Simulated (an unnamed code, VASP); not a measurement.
# Cross-check of Ge (Germanium) between VASP and the unnamed code

Wanted: the spread between two codes on one cell, functional and k mesh.

Program: the unnamed code. Level of theory: plane waves, with VASP 6.6.1 beside it; single point at r2SCAN. Results are calculated unless marked as measured.

## (1) The structure

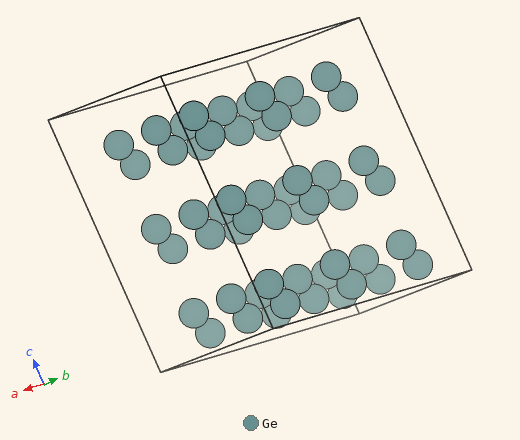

The cell as given, from a free direction (germanium teal).

The cell holds 54 atoms: 54 Ge. Its edges and angles: a = 12.002 Å, b = 12.002 Å, c = 12.002 Å, α = 60.0°, β = 60.0°, γ = 60.0°. It derives from Ge (Germanium), repeated 3×3×3. Nearest the centre at fractional (0.250, 0.250, 0.250): Ge1 at 0.00 Å, Ge28 at 2.45 Å, Ge29 at 2.45 Å, Ge31 at 2.45 Å, Ge37 at 2.45 Å, Ge7 at 4.00 Å, Ge3 at 4.00 Å, Ge2 at 4.00 Å.

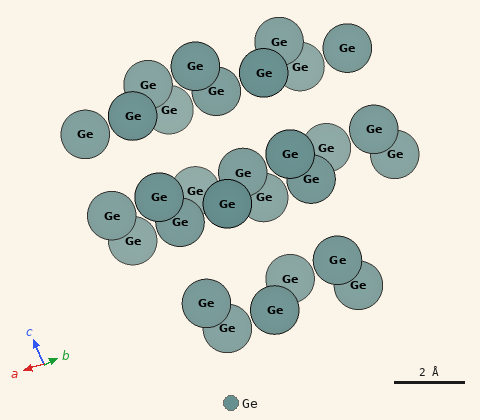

The atoms within 5 Å of the centre.

## (2) VASP: single point, r2SCAN

A single point gives forces, pressure and levels at one fixed geometry, so differences don't come from the geometry; what else differs is listed under the comparison.

Lines of VASP's logs that name or quote its potential files are left out.

File INCAR:

```
SYSTEM = Ge
PREC = Accurate
ENCUT = 400
EDIFF = 1E-05
NELM = 100
ISMEAR = 0
SIGMA = 0.05
LREAL = Auto
ALGO = Normal
METAGGA = R2SCAN
LASPH = .TRUE.
NBANDS = 440
LWAVE = .FALSE.
LCHARG = .FALSE.
NCORE = 8
ICORELEVEL = 1
```

File POSCAR:

```
Ge
1.0
    0.0000000000      8.4867300000      8.4867300000
    8.4867300000      0.0000000000      8.4867300000
    8.4867300000      8.4867300000      0.0000000000
Ge Ge
1 53
Direct
    0.2500000000      0.2500000000      0.2500000000
    0.2500000000      0.2500000000      0.5833333333
    0.2500000000      0.2500000000      0.9166666667
    0.2500000000      0.5833333333      0.2500000000
    0.2500000000      0.5833333333      0.5833333333
    0.2500000000      0.5833333333      0.9166666667
    0.2500000000      0.9166666667      0.2500000000
    0.2500000000      0.9166666667      0.5833333333
    0.2500000000      0.9166666667      0.9166666667
    0.5833333333      0.2500000000      0.2500000000
    0.5833333333      0.2500000000      0.5833333333
    0.5833333333      0.2500000000      0.9166666667
    0.5833333333      0.5833333333      0.2500000000
    0.5833333333      0.5833333333      0.5833333333
    0.5833333333      0.5833333333      0.9166666667
    0.5833333333      0.9166666667      0.2500000000
    0.5833333333      0.9166666667      0.5833333333
    0.5833333333      0.9166666667      0.9166666667
    0.9166666667      0.2500000000      0.2500000000
    0.9166666667      0.2500000000      0.5833333333
    0.9166666667      0.2500000000      0.9166666667
    0.9166666667      0.5833333333      0.2500000000
    0.9166666667      0.5833333333      0.5833333333
    0.9166666667      0.5833333333      0.9166666667
    0.9166666667      0.9166666667      0.2500000000
    0.9166666667      0.9166666667      0.5833333333
    0.9166666667      0.9166666667      0.9166666667
    0.1666666667      0.1666666667      0.1666666667
    0.1666666667      0.1666666667      0.5000000000
    0.1666666667      0.1666666667      0.8333333333
    0.1666666667      0.5000000000      0.1666666667
    0.1666666667      0.5000000000      0.5000000000
    0.1666666667      0.5000000000      0.8333333333
    0.1666666667      0.8333333333      0.1666666667
    0.1666666667      0.8333333333      0.5000000000
    0.1666666667      0.8333333333      0.8333333333
    0.5000000000      0.1666666667      0.1666666667
    0.5000000000      0.1666666667      0.5000000000
    0.5000000000      0.1666666667      0.8333333333
    0.5000000000      0.5000000000      0.1666666667
    0.5000000000      0.5000000000      0.5000000000
    0.5000000000      0.5000000000      0.8333333333
    0.5000000000      0.8333333333      0.1666666667
    0.5000000000      0.8333333333      0.5000000000
    0.5000000000      0.8333333333      0.8333333333
    0.8333333333      0.1666666667      0.1666666667
    0.8333333333      0.1666666667      0.5000000000
    0.8333333333      0.1666666667      0.8333333333
    0.8333333333      0.5000000000      0.1666666667
    0.8333333333      0.5000000000      0.5000000000
    0.8333333333      0.5000000000      0.8333333333
    0.8333333333      0.8333333333      0.1666666667
    0.8333333333      0.8333333333      0.5000000000
    0.8333333333      0.8333333333      0.8333333333
```

File KPOINTS:

```
Automatic mesh
0
Gamma
2 2 2
0 0 0
```

Potentials, in the order of the species: Ge_d and Ge_d (PBE family, release 64).

On the command line:

```bash
$ mpirun -np 8 vasp_std
```

Numbers of over 12 decimals in the logs are rounded to 6 here.

Output:

```text
[banner, memory and clock lines left out]
running    8 mpi-ranks, on    1 nodes
[...]
|                                                                             |
|           W    W    AA    RRRRR   N    N  II  N    N   GGGG   !!!           |
|           W    W   A  A   R    R  NN   N  II  NN   N  G    G  !!!           |
|           W    W  A    A  R    R  N N  N  II  N N  N  G       !!!           |
|           W WW W  AAAAAA  RRRRR   N  N N  II  N  N N  G  GGG   !            |
|           WW  WW  A    A  R   R   N   NN  II  N   NN  G    G                |
|           W    W  A    A  R    R  N    N  II  N    N   GGGG   !!!           |
|                                                                             |
|     For optimal performance we recommend to set                             |
|       NCORE = 2 up to number-of-cores-per-socket                            |
|     NCORE specifies how many cores store one orbital (NPAR=cpu/NCORE).      |
|     This setting can greatly improve the performance of VASP for DFT.       |
[...]
|               ----> ADVICE to this user running VASP <----                  |
|                                                                             |
|     You enforced a specific xc type in the INCAR file but a different       |
|     [... a line on the potential file left out ...]
|     I HOPE YOU KNOW WHAT YOU ARE DOING!                                     |
|                                                                             |

 LDA part: xc-table for (None), standard interpolation
 POSCAR, INCAR and KPOINTS ok, starting setup
[...]
entering main loop
       N       E                     dE             d eps       ncg     rms          rms(c)
DAV:   1     0.121555278072E+05    0.12156E+05   -0.25744E+05  2696   0.433E+03
DAV:   2     0.209843583002E+04   -0.10057E+05   -0.97802E+04  2640   0.100E+03
DAV:   3    -0.379010739031E+03   -0.24774E+04   -0.23503E+04  2672   0.285E+02
DAV:   4    -0.790275480522E+03   -0.41126E+03   -0.38756E+03  2944   0.115E+02
[...]
DAV:  14    -0.747905149640E+03   -0.32417E-04   -0.18431E-04  3128   0.123E-01    0.114E-02
DAV:  15    -0.747905169589E+03   -0.19949E-04   -0.27962E-05  1832   0.396E-02    0.376E-03
DAV:  16    -0.747905176783E+03   -0.71938E-05   -0.41311E-05  2320   0.236E-02
   1 F= -.74790518E+03 E0= -.74790518E+03  d E =-.897927E-09
```

Hardware: 8 MPI ranks of AMD EPYC 9R45 (Zen 5), shared host.

Parts of OUTCAR (step 2):

```text
  Total        2.0692415      2.0692415      2.0692415      0.0000000      0.0000000      0.0000000
  in kB        2.7118809      2.7118809      2.7118809      0.0000000      0.0000000      0.0000000
  external PRESSURE =       2.7118809 kB  Pullay stress =       0.0000000 kB

 POSITION                                       TOTAL-FORCE (eV/Angst)
 -----------------------------------------------------------------------------------
      4.24336      4.24336      4.24336        -0.000000      0.000000      0.000000
      7.07227      7.07227      4.24336         0.001050      0.001050     -0.000917
      9.90119      9.90119      4.24336        -0.001050     -0.001050     -0.000917
      7.07227      4.24336      7.07227         0.001050     -0.000917      0.001050
      9.90118      7.07227      7.07227         0.000904     -0.000904     -0.000904
     12.73009      9.90119      7.07227         0.000917     -0.001050      0.001050
      9.90119      4.24336      9.90119        -0.001050     -0.000917     -0.001050
     12.73009      7.07227      9.90119         0.000917      0.001050     -0.001050
     15.55901      9.90119      9.90119         0.001520     -0.001520     -0.001520
      4.24336      7.07227      7.07227        -0.000917      0.001050      0.001050
      7.07227      9.90118      7.07227        -0.000904      0.000904     -0.000904
      9.90119     12.73009      7.07227        -0.001050      0.000917      0.001050
      7.07227      7.07227      9.90118        -0.000904     -0.000904      0.000904
      9.90118      9.90118      9.90118         0.000904      0.000904      0.000904
[...]
-----------------------------------------------------------------------------------
    total drift:                                0.000000      0.000000      0.000000

  FREE ENERGIE OF THE ION-ELECTRON SYSTEM (eV)
  ---------------------------------------------------
  free  energy   TOTEN  =      -747.9051767825 eV

  energy  without entropy=     -747.9051767816  energy(sigma->0) =     -747.90517678

[... 3 further parts left out ...]
[key lines of the parts left out:]
E-fermi :   5.0129
```

The run ends at a pressure of 0.27 GPa, with forces up to 0.0026 eV/Å.

## (3) the unnamed code: single point, r2SCAN

The unnamed code runs on its default PAW (the set named soft_2) files.

The same cell, functional, mesh and smearing now go to the unnamed code, which takes its cutoff from its data sets.

File input.yaml:

```yaml
crystal:
  lattice:
    - [0.0, 8.48673, 8.48673]
    - [8.48673, 0.0, 8.48673]
    - [8.48673, 8.48673, 0.0]
  atoms:
    - { symbol: Ge, position: [0.25, 0.25, 0.25] }
    - { symbol: Ge, position: [0.25, 0.25, 0.5833333333] }
    - { symbol: Ge, position: [0.25, 0.25, 0.9166666667] }
    - { symbol: Ge, position: [0.25, 0.5833333333, 0.25] }
    - { symbol: Ge, position: [0.25, 0.5833333333, 0.5833333333] }
    - { symbol: Ge, position: [0.25, 0.5833333333, 0.9166666667] }
    - { symbol: Ge, position: [0.25, 0.9166666667, 0.25] }
    - { symbol: Ge, position: [0.25, 0.9166666667, 0.5833333333] }
    - { symbol: Ge, position: [0.25, 0.9166666667, 0.9166666667] }
    - { symbol: Ge, position: [0.5833333333, 0.25, 0.25] }
    - { symbol: Ge, position: [0.5833333333, 0.25, 0.5833333333] }
    - { symbol: Ge, position: [0.5833333333, 0.25, 0.9166666667] }
    - { symbol: Ge, position: [0.5833333333, 0.5833333333, 0.25] }
    - { symbol: Ge, position: [0.5833333333, 0.5833333333, 0.5833333333] }
    - { symbol: Ge, position: [0.5833333333, 0.5833333333, 0.9166666667] }
    - { symbol: Ge, position: [0.5833333333, 0.9166666667, 0.25] }
    - { symbol: Ge, position: [0.5833333333, 0.9166666667, 0.5833333333] }
    - { symbol: Ge, position: [0.5833333333, 0.9166666667, 0.9166666667] }
    - { symbol: Ge, position: [0.9166666667, 0.25, 0.25] }
    - { symbol: Ge, position: [0.9166666667, 0.25, 0.5833333333] }
    - { symbol: Ge, position: [0.9166666667, 0.25, 0.9166666667] }
    - { symbol: Ge, position: [0.9166666667, 0.5833333333, 0.25] }
    - { symbol: Ge, position: [0.9166666667, 0.5833333333, 0.5833333333] }
    - { symbol: Ge, position: [0.9166666667, 0.5833333333, 0.9166666667] }
    - { symbol: Ge, position: [0.9166666667, 0.9166666667, 0.25] }
    - { symbol: Ge, position: [0.9166666667, 0.9166666667, 0.5833333333] }
    - { symbol: Ge, position: [0.9166666667, 0.9166666667, 0.9166666667] }
    - { symbol: Ge, position: [0.1666666667, 0.1666666667, 0.1666666667] }
    - { symbol: Ge, position: [0.1666666667, 0.1666666667, 0.5] }
    - { symbol: Ge, position: [0.1666666667, 0.1666666667, 0.8333333333] }
    - { symbol: Ge, position: [0.1666666667, 0.5, 0.1666666667] }
    - { symbol: Ge, position: [0.1666666667, 0.5, 0.5] }
    - { symbol: Ge, position: [0.1666666667, 0.5, 0.8333333333] }
    - { symbol: Ge, position: [0.1666666667, 0.8333333333, 0.1666666667] }
    - { symbol: Ge, position: [0.1666666667, 0.8333333333, 0.5] }
    - { symbol: Ge, position: [0.1666666667, 0.8333333333, 0.8333333333] }
    - { symbol: Ge, position: [0.5, 0.1666666667, 0.1666666667] }
    - { symbol: Ge, position: [0.5, 0.1666666667, 0.5] }
    - { symbol: Ge, position: [0.5, 0.1666666667, 0.8333333333] }
    - { symbol: Ge, position: [0.5, 0.5, 0.1666666667] }
    - { symbol: Ge, position: [0.5, 0.5, 0.5] }
    - { symbol: Ge, position: [0.5, 0.5, 0.8333333333] }
    - { symbol: Ge, position: [0.5, 0.8333333333, 0.1666666667] }
    - { symbol: Ge, position: [0.5, 0.8333333333, 0.5] }
    - { symbol: Ge, position: [0.5, 0.8333333333, 0.8333333333] }
    - { symbol: Ge, position: [0.8333333333, 0.1666666667, 0.1666666667] }
    - { symbol: Ge, position: [0.8333333333, 0.1666666667, 0.5] }
    - { symbol: Ge, position: [0.8333333333, 0.1666666667, 0.8333333333] }
    - { symbol: Ge, position: [0.8333333333, 0.5, 0.1666666667] }
    - { symbol: Ge, position: [0.8333333333, 0.5, 0.5] }
    - { symbol: Ge, position: [0.8333333333, 0.5, 0.8333333333] }
    - { symbol: Ge, position: [0.8333333333, 0.8333333333, 0.1666666667] }
    - { symbol: Ge, position: [0.8333333333, 0.8333333333, 0.5] }
    - { symbol: Ge, position: [0.8333333333, 0.8333333333, 0.8333333333] }
hamiltonian:
  xc: r2scan
  pseudopotentials: { kind: paw }
kpoints:
  mp_grid: { grid: [2, 2, 2] }
scf:
  occupations: { method: gaussian, width: 0.05 }
  n_extra_bands: 17
output:
  forces: true
  stress: true
  eigenvalues: true
  write_density: true
  write_potential: true
  elf: true
  volumetric_format: npy
```

On the command line:

```bash
$ dft run input.yaml --threads 8 --pin off --max-ram 18432MiB --backend cpu --events-out ev --progress --plain --runs-dir out
```

Output:

```text
scf.n_extra_bands = 17 over 378 filled bands (N_el = 756.0): the run solves 395 bands
Engine: dft, aarch64-unknown-linux-gnu
Pseudopotentials: kind: paw
Pseudopotential: Ge, paw, valence charge 14, recommended cutoff 500 eV (meta_gga), Ge.paw
Functional definition: r2SCAN
  parameter k0 = 0.174
  parameter k1 = 0.065
  parameter a1 = 4.9479
  exchange = r2scan_x(k0 = k0, k1 = k1, a1 = a1)
  correlation = r2scan_c
Crystal: 54 atoms, lattice volume = 1222.506 Å³
Basis set: ecut = 500 eV, 30923 PW (Γ), exchange–correlation on 360×360×360 points (64 copies of the dense FFT grid, shifted against one another)
Bands: 395, of which v1, the nominal top of the filled ones, is band 378 counted from 1 (377 counted from 0)
Symmetry: 1296 space group operations
Space group: Fd-3m (ITA 227), of the structure as read, at distance tolerance 1.1e-4 Å
k-points: 3 of 8
Non-local potential: Ge, projectors of the file, l = 0: 2, l = 1: 2, l = 2: 3, l = 3: 1
PAW form: soft (Blöchl's): semilocal exchange-correlation on the pseudo side does not see the compensation charge
PAW frozen core: Ge, regenerated for the run's functional (the file was generated under x = pbe(κ = 0.804, μ = 0.219515), c = pbe(β = 0.066725))
PAW one-centre angular grid: Ge, 590 points (default); XC on 160 Gauss nodes
Initial density: superposition of atomic densities (neutral atoms: chi_scale 0, normalization atom), corrected by the library's trained network
Initial wavefunctions: pseudopotential atomic-orbital guess
Functional: x = r2scan, c = r2scan; τ floored in thin density (d = 2e-4 eV/Å³)
SCF iter   1: F=—  HF=-232355.624163 eV  |F-HF|=—  |Δ(HF+E_count)|=         —  Δρ=6.84e-3  dr2=1.81e-1  dr2_τ=1.27e-1  ethr=1.77e-3  ⟨swp⟩=5.7  Hψ=4176  notcnv=0
preconditioner: auto → Resta (q_TF=auto, 2.518 Å⁻¹)  ε∞=2.8  [insulator: Δε(μ)=0.391 eV  Ē_g=21.471 eV  σ=0.050 eV  W_gap=1.00  n_scr=330 (ndim 8)  ℏωp=29.2 eV  f_vac=0.075  D(μ)=0.00/eV (n_scr^D=0)  ε∞_Penn≈2.8]
SCF iter   2: F=—  HF=-232355.899433 eV  |F-HF|=—  |Δ(HF+E_count)|=   2.75e-1  Δρ=1.79e-3  dr2=1.26e-2  dr2_τ=6.37e-4  ethr=2.39e-5  ⟨swp⟩=2.0  Hψ=2674  notcnv=0  defer=23
SCF iter   3: F=—  HF=-232355.901541 eV  |F-HF|=—  |Δ(HF+E_count)|=   2.11e-3  Δρ=1.28e-3  dr2=5.83e-3  dr2_τ=7.09e-5  ethr=1.67e-6  ⟨swp⟩=2.0  Hψ=1972  notcnv=0  defer=23
SCF iter   4: F=—  HF=-232355.903067 eV  |F-HF|=—  |Δ(HF+E_count)|=   1.53e-3  Δρ=4.84e-5  dr2=2.10e-5  dr2_τ=7.55e-7  ethr=7.71e-7  ⟨swp⟩=2.7  Hψ=1432  notcnv=0  defer=23
SCF iter   5: F=—  HF=-232355.903338 eV  |F-HF|=—  |Δ(HF+E_count)|=   2.70e-4  Δρ=2.03e-5  dr2=3.44e-6  dr2_τ=4.87e-8  ethr=2.78e-9  ⟨swp⟩=2.0  Hψ=2296  notcnv=0  defer=23
SCF iter   6: F=—  HF=-232355.903338 eV  |F-HF|=—  |Δ(HF+E_count)|=   1.00e-7  Δρ=4.16e-6  dr2=1.54e-7  dr2_τ=1.29e-9  ethr=4.56e-10  ⟨swp⟩=2.0  Hψ=2293  notcnv=0  defer=23
SCF iter   7: F=-232355.903338 eV  HF=-232355.903338 eV  |F-HF|=2.33e-9  |Δ(HF+E_count)|=   2.94e-8  Δρ=4.14e-7  dr2=1.70e-9  dr2_τ=1.58e-11  ethr=1.32e-11  ⟨swp⟩=11.7  Hψ=7911  notcnv=0
SCF 1 converged in 7 iterations: F = -232355.903338 eV  dr2 = 1.70e-9
  greatest PAW one-centre occupation: 0.998 electrons in one spin orbital (limit 2), on the Ge atom at site 26 (counted from 0), in its partial waves of l = 2
SCF converged after 7 iterations
Free energy (F): -232355.903338 eV
Harris-Foulkes:  -232355.903338 eV  (|F-HF|=2.33e-9)
Internal energy: -232355.903338 eV  (E = F + TS)
E sigma→0 (E₀):  -232355.903338 eV
Fermi energy:    8.610593 eV
--- Per-component energies (eV) ---
  E_band       = -8570.882991
  E_kinetic    = 6002.198582
  E_local      = -133503.022470  (includes V_loc(G=0)·N_el)
  E_nonlocal   = 22688.232719
  E_hartree    = 58653.481845
  E_xc         = -3733.965280
  E_vxc        = -3670.064982  (∫ρ·V_xc dr)
  E_paw        = -109851.561342  (= ΣΔE_a)
  E_vpaw       = -17600.880088  (= ΣTr[D̂ρ^β])
  E_aug_tail   = 0.001066  (compensation charges beyond the density's cutoff)
  E_vtau       = 205.682111  (kinetic-family band-sum trace: ∫τ·v_τ [+ j·A + Jᵃ·Aᵃ] dr)
  E_ewald      = -72552.637106
  E_core_change = -58.631351  (= ΣΔE_core)
  E_smearing   = -0.000000  (= −TS)
  E_closure    = -0.000000  (closes the sum)
  Σ components = -232355.903338   (vs F -232355.903338, Δ=0.00e0)
--- Forces (eV/Å), atoms counted from 1 ---
  atom   1  Ge     0.00000000    -0.00000000    -0.00000000
  atom   2  Ge    -0.00000000     0.00000000    -0.00000000
  atom   3  Ge    -0.00000000    -0.00000000    -0.00000000
  atom   4  Ge    -0.00000000    -0.00000000     0.00000000
  atom   5  Ge    -0.00000000    -0.00000000     0.00000000
  atom   6  Ge    -0.00000000    -0.00000000     0.00000000
  atom   7  Ge     0.00000000     0.00000000     0.00000000
  atom   8  Ge    -0.00000000    -0.00000000     0.00000000
  atom   9  Ge     0.00000000    -0.00000000     0.00000000
  atom  10  Ge    -0.00000000    -0.00000000    -0.00000000
  atom  11  Ge    -0.00000000    -0.00000000    -0.00000000
  atom  12  Ge    -0.00000000     0.00000000    -0.00000000
  atom  13  Ge    -0.00000000     0.00000000    -0.00000000
  atom  14  Ge    -0.00000000     0.00000000     0.00000000
  atom  15  Ge    -0.00000000     0.00000000    -0.00000000
  atom  16  Ge    -0.00000000     0.00000000    -0.00000000
  atom  17  Ge    -0.00000000     0.00000000    -0.00000000
  atom  18  Ge    -0.00000000     0.00000000    -0.00000000
  atom  19  Ge    -0.00000000    -0.00000000    -0.00000000
  atom  20  Ge    -0.00000000    -0.00000000     0.00000000
  atom  21  Ge    -0.00000000    -0.00000000    -0.00000000
  atom  22  Ge    -0.00000000     0.00000000     0.00000000
  atom  23  Ge    -0.00000000     0.00000000     0.00000000
  atom  24  Ge    -0.00000000    -0.00000000     0.00000000
[...]
atom  47  Ge    -0.00000000     0.00000000    -0.00000000
  atom  48  Ge    -0.00000000     0.00000000    -0.00000000
  atom  49  Ge     0.00000000     0.00000000     0.00000000
  atom  50  Ge    -0.00000000     0.00000000    -0.00000000
  atom  51  Ge    -0.00000000     0.00000000    -0.00000000
  atom  52  Ge     0.00000000     0.00000000     0.00000000
  atom  53  Ge    -0.00000000     0.00000000     0.00000000
  atom  54  Ge     0.00000000     0.00000000     0.00000000
  max |Σ_I F_I| component: 6.85e-16 eV/Å
--- Stress (GPa, compression-positive) ---
        0.544154       0.000000      -0.000000
       -0.000000       0.544154       0.000000
        0.000000       0.000000       0.544154
  P = ⅓ Tr σ = 0.5442 GPa (5.442 kbar)
--- Band table (eV) ---
  k-point 0: bands = [... 374 lower, 7.1549, 8.3851, 8.3851, 8.3851, 8.8307, 9.0785, 9.0785, 9.0785, ... 13 higher]
  k-point 1: bands = [... 374 lower, 7.8365, 7.8365, 7.8365, 7.8365, 8.8495, 9.6329, 9.6329, 9.6671, ... 13 higher]
  k-point 2: bands = [... 374 lower, 7.6503, 7.6503, 7.6503, 7.6503, 9.3656, 9.3656, 10.1692, 10.1692, ... 13 higher]
```

It took 78 s on 8 threads of Arm Neoverse N1, shared host; peak memory 11 GiB; 9.9 min of CPU time.

The run ends at a pressure of 0.54 GPa.

## (4) Differences

Known differences besides the PAW data sets themselves: VASP keeps PBE cores, the unnamed code makes them for the functional; the cutoff is 500 eV in the unnamed code and 400 eV in VASP (PREC = Accurate, projectors in real space). Total energies have different zeros and are not compared.

Compared:

```csv
quantity,unnamed code,VASP,difference
pressure (GPa),0.54,0.27,+0.27
gap on the k mesh (eV),0.446,0.405,+0.040
```

The unnamed code's pressure holds a Pulay correction of 0.05 GPa; VASP's holds none.

## (5) Outcome

```json
{
 "difference in gap on the k mesh (single point, r2SCAN)": "0.040 eV"
}
```

**Reading.** The difference in gap on the k mesh is 0.040 eV (single point, r2SCAN), within the 0.08 eV picked in this series as the mark of a large difference. Differences of this kind measure data sets and numerical settings, not the functional's error against experiment.

[Lines on the potential files, build, host, timing and source positions are cut from VASP's logs without a mark.]

[Logs are printed without paths, hosts, clocks, repeated set-up lines and the standing remarks that a program may print on its own settings, such as how far it seeks lower states.]

[Hosts, paths, dates, database ids (printed as entryN), source tags and the programs' standing remarks are cut or masked in the printed files.]
